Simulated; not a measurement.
**C4H12B2Cl2: one molecule under many settings**

How do the results and run time of C4H12B2Cl2 respond when the settings are drawn wide?

Program: an electronic-structure code, Gaussian basis. Level of theory: the settings change from run to run. These are calculated values, not measurements.

### Step 1. The relaxed structure

An earlier PBE0-D4 in a triple-zeta def2 set relaxation fixed the geometry.

SMILES `C[B-]1(C)[Cl+][B-](C)(C)[Cl+]1`, 20 atoms, charge 0, spin multiplicity 1.

Atoms are counted from 1 here; the program's logs count them from 0.

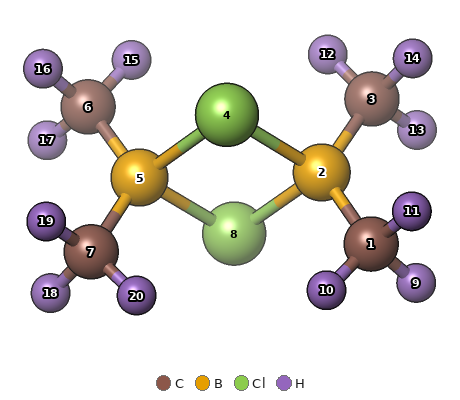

The structure; carbon brown, boron amber, chlorine green, hydrogen purple; atoms are numbered from 1 in the order of the file.

Coordinates:

```xyz
20

C     2.16975   -0.33411   -1.23751
B     0.94321   -0.89665   -0.43438
C     0.76085   -2.42343   -0.11601
Cl   -0.75006   -0.18782   -1.24131
B    -0.94972    0.88722    0.43954
C    -2.18811    0.35563    1.24542
C    -0.73897    2.40701    0.10532
Cl    0.72863    0.15677    1.25827
H     3.10246   -0.58796   -0.72320
H     2.14512    0.74881   -1.37225
H     2.21136   -0.79564   -2.22956
H    -0.14490   -2.64686    0.45066
H     1.61701   -2.79102    0.45915
H     0.72588   -2.99865   -1.04705
H    -2.18318   -0.72606    1.39159
H    -3.11488    0.62088    0.72613
H    -2.22381    0.82849    2.23236
H    -0.69580    2.99142    1.03025
H    -1.58687    2.78371   -0.47612
H     0.17203    2.60824   -0.46131
```

### Step 2. SPW92/def2-SVPD

This run has charge -1, multiplicity 2, atoms shaken by 0.08 Å.

Contents of in.yaml:

```yaml
crystal:
  periodic: [false, false, false]
  atoms:
    - {symbol: C, position_ang: [2.330393, -0.358339, -1.208440]}
    - {symbol: B, position_ang: [0.991199, -0.881798, -0.456643]}
    - {symbol: C, position_ang: [0.821875, -2.532381, -0.158746]}
    - {symbol: Cl, position_ang: [-0.773609, -0.145840, -1.288678]}
    - {symbol: B, position_ang: [-0.951062, 0.844825, 0.261472]}
    - {symbol: C, position_ang: [-2.308752, 0.277591, 1.299733]}
    - {symbol: C, position_ang: [-0.799773, 2.299532, 0.182184]}
    - {symbol: Cl, position_ang: [0.762350, 0.114720, 1.301916]}
    - {symbol: H, position_ang: [2.954436, -0.579432, -0.809181]}
    - {symbol: H, position_ang: [1.987002, 0.667777, -1.407065]}
    - {symbol: H, position_ang: [2.285001, -0.764297, -2.100321]}
    - {symbol: H, position_ang: [-0.122670, -2.602017, 0.425147]}
    - {symbol: H, position_ang: [1.654961, -2.739710, 0.476711]}
    - {symbol: H, position_ang: [0.800898, -3.028417, -1.010451]}
    - {symbol: H, position_ang: [-2.255846, -0.720390, 1.197962]}
    - {symbol: H, position_ang: [-3.151559, 0.543191, 0.659280]}
    - {symbol: H, position_ang: [-2.294576, 0.663617, 2.327539]}
    - {symbol: H, position_ang: [-0.835068, 2.875416, 0.862550]}
    - {symbol: H, position_ang: [-1.468298, 2.608172, -0.512944]}
    - {symbol: H, position_ang: [0.172590, 2.556860, -0.295201]}
basis:
  gaussian: {orbitals: def2-SVPD}
total_charge: -1
magnetization: {spin_polarized: true, initial_magnetization: 1}
hamiltonian: {xc: {name: SPW92}}
```

On the command line:

```console
> dft run in.yaml --threads 2 --pin off --events-out ev --progress --plain --max-ram 32768MiB --backend cpu
```

The program printed:

```text
Functional definition: SPW92
  name "SPW92"
  cite "Dirac, Proc. Camb. Phil. Soc. 26, 376 (1930) doi:10.1017/S0305004100016108"
  cite "Slater, Phys. Rev. 81, 385 (1951) doi:10.1103/PhysRev.81.385"
  cite "Perdew & Wang, Phys. Rev. B 45, 13244 (1992) doi:10.1103/PhysRevB.45.13244"
  exchange = slater_x
  correlation = pw_c
2314 factors; their error is unknown
mean field evaluation 1: about -30558.5366 eV, gradient 7.7e1 eV
mean field evaluation 2: about -30476.8743 eV, gradient 1.3e2 eV
mean field evaluation 4: about -30584.6979 eV, gradient 2.2e1 eV
mean field evaluation 8: about -30587.7438 eV, gradient 2.2e0 eV
mean field evaluation 16: about -30587.6860 eV, gradient 2.0e-2 eV
mean field evaluation 32: about -30586.5153 eV, gradient 3.5e0 eV
mean field -30587.68600702 eV, -1124.0767276796 hartree, gradient 1.1e-5 eV, S^2 0.750736; 8 other end points of the search recorded, 0 dependent functions left out
reference -30587.68606487 eV, -1124.0767298057 hartree; 41, 40 occupied and 229, 230 virtual orbitals, 2314 factors
Total energy: -30587.68606487 eV, -1124.0767298057 hartree
```

Run time: 70 s. Hardware: 2 threads, shared host; peak memory 1.5 GiB.

⟨S²⟩ 0.751.

### Step 3. CAM-B3LYP/def2-mTZVPP

This run has multiplicity 3, finite nuclei, D3(BJ) dispersion.

Contents of in.yaml:

```yaml
crystal:
  periodic: [false, false, false]
  atoms:
    - {symbol: C, position_ang: [2.169752, -0.334106, -1.237510]}
    - {symbol: B, position_ang: [0.943207, -0.896653, -0.434382]}
    - {symbol: C, position_ang: [0.760849, -2.423427, -0.116011]}
    - {symbol: Cl, position_ang: [-0.750060, -0.187825, -1.241308]}
    - {symbol: B, position_ang: [-0.949717, 0.887221, 0.439535]}
    - {symbol: C, position_ang: [-2.188106, 0.355625, 1.245419]}
    - {symbol: C, position_ang: [-0.738969, 2.407014, 0.105317]}
    - {symbol: Cl, position_ang: [0.728630, 0.156772, 1.258272]}
    - {symbol: H, position_ang: [3.102462, -0.587956, -0.723198]}
    - {symbol: H, position_ang: [2.145121, 0.748814, -1.372249]}
    - {symbol: H, position_ang: [2.211364, -0.795644, -2.229556]}
    - {symbol: H, position_ang: [-0.144899, -2.646858, 0.450663]}
    - {symbol: H, position_ang: [1.617005, -2.791020, 0.459146]}
    - {symbol: H, position_ang: [0.725879, -2.998649, -1.047048]}
    - {symbol: H, position_ang: [-2.183176, -0.726055, 1.391594]}
    - {symbol: H, position_ang: [-3.114882, 0.620884, 0.726135]}
    - {symbol: H, position_ang: [-2.223808, 0.828491, 2.232363]}
    - {symbol: H, position_ang: [-0.695800, 2.991424, 1.030253]}
    - {symbol: H, position_ang: [-1.586868, 2.783714, -0.476120]}
    - {symbol: H, position_ang: [0.172026, 2.608244, -0.461315]}
basis:
  gaussian: {orbitals: def2-mTZVPP, nuclear_model: gaussian}
magnetization: {spin_polarized: true, initial_magnetization: 2}
hamiltonian: {xc: {name: CAM-B3LYP}, dispersion: d3bj}
output: {forces: true}
```

Same command.

The program printed:

```text
Functional definition: CAM-B3LYP
  name "CAM-B3LYP"
  cite "Yanai, Tew & Handy, Chem. Phys. Lett. 393, 51 (2004) doi:10.1016/j.cplett.2004.06.011"
  cite "Iikura, Tsuneda, Yanai & Hirao, J. Chem. Phys. 115, 3540 (2001) doi:10.1063/1.1383587"
  cite "Becke, Phys. Rev. A 38, 3098 (1988) doi:10.1103/PhysRevA.38.3098"
  cite "Lee, Yang & Parr, Phys. Rev. B 37, 785 (1988) doi:10.1103/PhysRevB.37.785"
  cite "Vosko, Wilk & Nusair, Can. J. Phys. 58, 1200 (1980) doi:10.1139/p80-159"
  parameter alpha = 0.19
  parameter beta = 0.46
  parameter omega = 0.33/bohr
  parameter ac = 0.81
  # Exact exchange under (alpha + beta erf(omega r))/r, Becke's under what is left of 1/r.
  exchange = (1 - alpha - beta)*b88_x + beta*b88_x_sr(omega) + alpha*exact_x + beta*exact_x_lr(omega)
  correlation = (1 - ac)*vwn5_c + ac*lyp_c
2116 factors; integrals over basis functions are off by at most 1.2e-3 eV
640 factors; integrals over basis functions are off by at most 8.7e-6 eV
mean field evaluation 1: about -30724.5392 eV, gradient 5.2e1 eV
mean field evaluation 2: about -30724.4789 eV, gradient 5.0e1 eV
mean field evaluation 4: about -30736.8348 eV, gradient 1.7e0 eV
mean field evaluation 8: about -30737.1090 eV, gradient 1.2e-1 eV
mean field evaluation 16: about -30737.1094 eV, gradient 1.5e-3 eV
mean field evaluation 32: about -30737.1094 eV, gradient 2.2e-5 eV
mean field -30737.10939311 eV, -1129.5679358356 hartree, gradient 2.5e-6 eV, S^2 2.006921; 6 other end points of the search recorded, 0 dependent functions left out
the calculation of the forces begins
reference -30737.10956009 eV, -1129.5679419722 hartree; 41, 39 occupied and 187, 189 virtual orbitals, 2116 factors
Total energy: -30737.60333110 eV, -1129.5860877222 hartree
Atom 0 at     2.169752    -0.334106    -1.237510 Å, force     0.951722     0.071197    -0.572903 eV/Å
Atom 1 at     0.943207    -0.896653    -0.434382 Å, force    -0.406551     0.311628     0.197276 eV/Å
Atom 2 at     0.760849    -2.423427    -0.116011 Å, force     0.179716    -1.076941     0.042068 eV/Å
Atom 3 at    -0.750060    -0.187825    -1.241308 Å, force    -0.254190    -0.044122    -0.461465 eV/Å
Atom 4 at    -0.949717     0.887221     0.439535 Å, force     0.346855    -0.398091    -0.150034 eV/Å
Atom 5 at    -2.188106     0.355625     1.245419 Å, force    -0.938788    -0.022837     0.558619 eV/Å
Atom 6 at    -0.738969     2.407014     0.105317 Å, force    -0.141982     1.101950    -0.067854 eV/Å
Atom 7 at     0.728630     0.156772     1.258272 Å, force     0.279505     0.080778     0.441436 eV/Å
Atom 8 at     3.102462    -0.587956    -0.723198 Å, force    -0.100811    -0.012275    -0.006226 eV/Å
Atom 9 at     2.145121     0.748814    -1.372249 Å, force    -0.041161    -0.008368     0.025518 eV/Å
Atom 10 at     2.211364    -0.795644    -2.229556 Å, force    -0.042355     0.001334     0.092444 eV/Å
Atom 11 at    -0.144899    -2.646858     0.450663 Å, force    -0.005739     0.049298    -0.003389 eV/Å
Atom 12 at     1.617005    -2.791020     0.459146 Å, force    -0.043104     0.070542    -0.052980 eV/Å
Atom 13 at     0.725879    -2.998649    -1.047048 Å, force     0.016341     0.084362     0.047474 eV/Å
Atom 14 at    -2.183176    -0.726055     1.391594 Å, force     0.042447     0.003919    -0.025655 eV/Å
Atom 15 at    -3.114882     0.620884     0.726135 Å, force     0.097336     0.008052     0.010037 eV/Å
Atom 16 at    -2.223808     0.828491     2.232363 Å, force     0.037865    -0.005824    -0.090407 eV/Å
Atom 17 at    -0.695800     2.991424     1.030253 Å, force    -0.018599    -0.089709    -0.044204 eV/Å
Atom 18 at    -1.586868     2.783714    -0.476120 Å, force     0.039774    -0.076112     0.054530 eV/Å
Atom 19 at     0.172026     2.608244    -0.461315 Å, force     0.001717    -0.048783     0.005714 eV/Å
Dipole moment:     0.004417     0.006397    -0.003495 e Å
```

Wall time 2.2 min (2 threads, shared host); peak memory 1.5 GiB.

Largest force 1.113 eV/Å, dipole 0.04 D, ⟨S²⟩ 2.007.

### Step 4. BHLYP/STO-3G

Set apart from the defaults: charge +1, multiplicity 2, restricted open-shell orbitals, coordinates scaled by 0.96, density fitting with cc-pVTZ-jkfit, a grid of angular degree 47.

Contents of in.yaml:

```yaml
crystal:
  periodic: [false, false, false]
  atoms:
    - {symbol: C, position_ang: [2.082962, -0.320742, -1.188009]}
    - {symbol: B, position_ang: [0.905479, -0.860787, -0.417007]}
    - {symbol: C, position_ang: [0.730415, -2.326490, -0.111371]}
    - {symbol: Cl, position_ang: [-0.720058, -0.180312, -1.191655]}
    - {symbol: B, position_ang: [-0.911728, 0.851733, 0.421953]}
    - {symbol: C, position_ang: [-2.100582, 0.341400, 1.195603]}
    - {symbol: C, position_ang: [-0.709411, 2.310733, 0.101104]}
    - {symbol: Cl, position_ang: [0.699485, 0.150502, 1.207941]}
    - {symbol: H, position_ang: [2.978363, -0.564438, -0.694270]}
    - {symbol: H, position_ang: [2.059316, 0.718861, -1.317359]}
    - {symbol: H, position_ang: [2.122910, -0.763818, -2.140374]}
    - {symbol: H, position_ang: [-0.139103, -2.540984, 0.432637]}
    - {symbol: H, position_ang: [1.552325, -2.679380, 0.440780]}
    - {symbol: H, position_ang: [0.696844, -2.878703, -1.005166]}
    - {symbol: H, position_ang: [-2.095849, -0.697013, 1.335930]}
    - {symbol: H, position_ang: [-2.990287, 0.596048, 0.697090]}
    - {symbol: H, position_ang: [-2.134855, 0.795351, 2.143068]}
    - {symbol: H, position_ang: [-0.667968, 2.871767, 0.989043]}
    - {symbol: H, position_ang: [-1.523394, 2.672365, -0.457075]}
    - {symbol: H, position_ang: [0.165145, 2.503915, -0.442862]}
basis:
  gaussian: {orbitals: STO-3G, fitting: {mean_field: cc-pVTZ-jkfit}, final_grid: {core_spheres: 20, valence_spheres: 16, degree: 47}}
total_charge: 1
magnetization: {spin_polarized: false, initial_magnetization: 1}
hamiltonian: {xc: {name: BHLYP}}
```

Launched as before.

The program printed:

```text
Functional definition: BHLYP
  name "BHLYP"
  cite "Becke, J. Chem. Phys. 98, 1372 (1993) doi:10.1063/1.464304"
  cite "Becke, Phys. Rev. A 38, 3098 (1988) doi:10.1103/PhysRevA.38.3098"
  cite "Lee, Yang & Parr, Phys. Rev. B 37, 785 (1988) doi:10.1103/PhysRevB.37.785"
  parameter a = 0.5
  exchange = (1 - a)*b88_x + a*exact_x
  correlation = lyp_c
1076 factors; integrals over basis functions are off by at most 7.9e-4 eV
mean field evaluation 1: about -30390.6427 eV, gradient 1.9e1 eV
mean field evaluation 2: about -30390.6456 eV, gradient 1.9e1 eV
mean field evaluation 4: about -30392.2182 eV, gradient 1.3e0 eV
mean field evaluation 8: about -30392.2323 eV, gradient 4.0e-2 eV
mean field evaluation 16: about -30392.2323 eV, gradient 5.3e-5 eV
mean field -30392.23233372 eV, -1116.8939376693 hartree, gradient 3.3e-5 eV, S^2 0.750000; 2 other end points of the search recorded, 0 dependent functions left out
reference -30392.23250892 eV, -1116.8939441078 hartree; 40, 39 occupied and 20, 21 virtual orbitals, 1076 factors
Total energy: -30392.23250892 eV, -1116.8939441078 hartree
```

It took 17 s on 2 threads, shared host.

### Step 5. SVWN5/ANO-RCC-VTZP

Set apart from the defaults: atoms shaken by 0.08 Å, a grid of angular degree 23.

Contents of in.yaml:

```yaml
crystal:
  periodic: [false, false, false]
  atoms:
    - {symbol: C, position_ang: [2.099152, -0.537163, -1.341567]}
    - {symbol: B, position_ang: [0.793026, -0.972109, -0.594419]}
    - {symbol: C, position_ang: [0.774990, -2.491755, -0.082958]}
    - {symbol: Cl, position_ang: [-0.752692, -0.265500, -1.270804]}
    - {symbol: B, position_ang: [-0.877639, 0.888569, 0.403015]}
    - {symbol: C, position_ang: [-2.157904, 0.547278, 1.263629]}
    - {symbol: C, position_ang: [-0.778594, 2.465298, 0.160402]}
    - {symbol: Cl, position_ang: [0.614159, 0.070414, 1.236823]}
    - {symbol: H, position_ang: [2.994708, -0.758233, -0.759073]}
    - {symbol: H, position_ang: [2.234224, 0.857150, -1.199642]}
    - {symbol: H, position_ang: [2.237589, -0.830902, -2.305188]}
    - {symbol: H, position_ang: [-0.245412, -2.678646, 0.462130]}
    - {symbol: H, position_ang: [1.705466, -2.681093, 0.615698]}
    - {symbol: H, position_ang: [0.779235, -3.033358, -1.050163]}
    - {symbol: H, position_ang: [-2.084622, -0.753436, 1.361841]}
    - {symbol: H, position_ang: [-3.007831, 0.600609, 0.724968]}
    - {symbol: H, position_ang: [-2.144563, 0.907418, 2.313112]}
    - {symbol: H, position_ang: [-0.695839, 3.164355, 0.945702]}
    - {symbol: H, position_ang: [-1.794401, 2.861629, -0.546060]}
    - {symbol: H, position_ang: [0.037939, 2.517722, -0.566812]}
basis:
  gaussian: {orbitals: ANO-RCC-VTZP, final_grid: {core_spheres: 8, valence_spheres: 7, degree: 23}}
hamiltonian: {xc: {name: SVWN5}}
output: {forces: true}
```

On the command line:

```console
> dft run in.yaml --threads 2 --pin off --events-out ev --progress --plain --max-ram 32768MiB --backend cuda --devices 0, --max-vram 18GiB
```

The program printed (excerpt; [...] marks lines left out):

```text
Functional definition: SVWN5
  name "SVWN5"
  cite "Dirac, Proc. Camb. Phil. Soc. 26, 376 (1930) doi:10.1017/S0305004100016108"
  cite "Slater, Phys. Rev. 81, 385 (1951) doi:10.1103/PhysRev.81.385"
  cite "Vosko, Wilk & Nusair, Can. J. Phys. 58, 1200 (1980) doi:10.1139/p80-159"
[...]
2754 factors; their error is unknown
[...]
mean field -30686.42237857 eV, -1127.7052224081 hartree, gradient 1.9e-5 eV, S^2 0.000000; 0 other end points of the search recorded, 0 dependent functions left out
[...]
reference -30686.42246790 eV, -1127.7052256910 hartree; 40, 40 occupied and 376, 376 virtual orbitals, 2754 factors
Total energy: -30686.42246790 eV, -1127.7052256910 hartree
Relativity: scalar
Atom 0 at     2.099152    -0.537163    -1.341567 Å, force    -0.194589     5.510599     4.173800 eV/Å
Atom 1 at     0.793026    -0.972109    -0.594419 Å, force     1.801832    -1.153694     1.261050 eV/Å
[...]
Atom 10 at     2.237589    -0.830902    -2.305188 Å, force     0.269467    -0.678801    -3.210075 eV/Å
Atom 11 at    -0.245412    -2.678646     0.462130 Å, force     1.745280    -0.076210    -0.693580 eV/Å
Atom 12 at     1.705466    -2.681093     0.615698 Å, force    -1.697403     0.072597    -1.382222 eV/Å
Atom 13 at     0.779235    -3.033358    -1.050163 Å, force     0.231373    -0.559130     0.450286 eV/Å
Atom 14 at    -2.084622    -0.753436     1.361841 Å, force    -0.280983     3.155411     0.146043 eV/Å
Atom 15 at    -3.007831     0.600609     0.724968 Å, force    -3.429887     0.906294    -1.596986 eV/Å
Atom 16 at    -2.144563     0.907418     2.313112 Å, force    -0.171310     0.123566    -0.551188 eV/Å
Atom 17 at    -0.695839     3.164355     0.945702 Å, force     0.270350     0.625023     1.328850 eV/Å
Atom 18 at    -1.794401     2.861629    -0.546060 Å, force     2.587084    -1.214737     1.971816 eV/Å
Atom 19 at     0.037939     2.517722    -0.566812 Å, force     0.466902     0.911628    -0.092151 eV/Å
Dipole moment:     0.034270    -0.033964    -0.126750 e Å
```

It took 21 s on 1 × H100 (card shared with other runs) with 2 threads, shared host; peak host memory 1.3 GiB.

Largest force 6.916 eV/Å, dipole 0.65 D.

### Step 6. RPBE/def2-TZVPP

Set apart from the defaults: multiplicity 3, D3(BJ) with three-body dispersion, the search for lower states set to off.

Contents of in.yaml:

```yaml
crystal:
  periodic: [false, false, false]
  atoms:
    - {symbol: C, position_ang: [2.169752, -0.334106, -1.237510]}
    - {symbol: B, position_ang: [0.943207, -0.896653, -0.434382]}
    - {symbol: C, position_ang: [0.760849, -2.423427, -0.116011]}
    - {symbol: Cl, position_ang: [-0.750060, -0.187825, -1.241308]}
    - {symbol: B, position_ang: [-0.949717, 0.887221, 0.439535]}
    - {symbol: C, position_ang: [-2.188106, 0.355625, 1.245419]}
    - {symbol: C, position_ang: [-0.738969, 2.407014, 0.105317]}
    - {symbol: Cl, position_ang: [0.728630, 0.156772, 1.258272]}
    - {symbol: H, position_ang: [3.102462, -0.587956, -0.723198]}
    - {symbol: H, position_ang: [2.145121, 0.748814, -1.372249]}
    - {symbol: H, position_ang: [2.211364, -0.795644, -2.229556]}
    - {symbol: H, position_ang: [-0.144899, -2.646858, 0.450663]}
    - {symbol: H, position_ang: [1.617005, -2.791020, 0.459146]}
    - {symbol: H, position_ang: [0.725879, -2.998649, -1.047048]}
    - {symbol: H, position_ang: [-2.183176, -0.726055, 1.391594]}
    - {symbol: H, position_ang: [-3.114882, 0.620884, 0.726135]}
    - {symbol: H, position_ang: [-2.223808, 0.828491, 2.232363]}
    - {symbol: H, position_ang: [-0.695800, 2.991424, 1.030253]}
    - {symbol: H, position_ang: [-1.586868, 2.783714, -0.476120]}
    - {symbol: H, position_ang: [0.172026, 2.608244, -0.461315]}
basis:
  gaussian: {orbitals: def2-TZVPP}
magnetization: {spin_polarized: true, initial_magnetization: 2}
hamiltonian: {xc: {name: RPBE}, dispersion: d3bjatm}
scf: {lower_state_search: off}
output: {forces: true}
```

Same command.

The program printed (excerpt; [...] marks lines left out):

```text
Functional definition: RPBE
  name "RPBE"
  cite "Hammer, Hansen & Nørskov, Phys. Rev. B 59, 7413 (1999) doi:10.1103/PhysRevB.59.7413"
  cite "Perdew, Burke & Ernzerhof, Phys. Rev. Lett. 77, 3865 (1996) doi:10.1103/PhysRevLett.77.3865"
[...]
2354 factors; their error is unknown
[...]
mean field -30739.75489639 eV, -1129.6651562880 hartree, gradient 3.6e-6 eV, S^2 2.003553; 0 other end points of the search recorded, 0 dependent functions left out
[...]
reference -30739.75495815 eV, -1129.6651585576 hartree; 41, 39 occupied and 397, 399 virtual orbitals, 2354 factors
Total energy: -30742.40022690 eV, -1129.7623703911 hartree
Atom 0 at     2.169752    -0.334106    -1.237510 Å, force     0.913806     0.057797    -0.548635 eV/Å
Atom 1 at     0.943207    -0.896653    -0.434382 Å, force    -0.716268     0.612141     0.339031 eV/Å
[...]
Atom 12 at     1.617005    -2.791020     0.459146 Å, force     0.175563     0.009007     0.075767 eV/Å
Atom 13 at     0.725879    -2.998649    -1.047048 Å, force     0.019228    -0.027423    -0.188480 eV/Å
Atom 14 at    -2.183176    -0.726055     1.391594 Å, force     0.098153    -0.253434    -0.023142 eV/Å
Atom 15 at    -3.114882     0.620884     0.726135 Å, force    -0.106476     0.091075    -0.130482 eV/Å
Atom 16 at    -2.223808     0.828491     2.232363 Å, force     0.049786     0.127470     0.133801 eV/Å
Atom 17 at    -0.695800     2.991424     1.030253 Å, force    -0.019919     0.026114     0.190046 eV/Å
Atom 18 at    -1.586868     2.783714    -0.476120 Å, force    -0.177126    -0.010531    -0.075637 eV/Å
Atom 19 at     0.172026     2.608244    -0.461315 Å, force     0.228015    -0.064874    -0.125929 eV/Å
Dipole moment:     0.004290     0.006215    -0.003396 e Å
Checks for a lower state left out: stability, starts, cluster_reference, orbital_swaps, neighbouring_geometries, increment
```

It took 16 s on 1 × H100 (card shared with other runs) with 2 threads, shared host.

Largest force 1.067 eV/Å, dipole 0.04 D, ⟨S²⟩ 2.004.

[end of part 1 of 2]

Hardware for the timed runs behind this: 2 threads (processor not recorded), plus one NVIDIA H100 GPU for 2 of the runs. Some GPUs were shared with other jobs. The program was a development build.
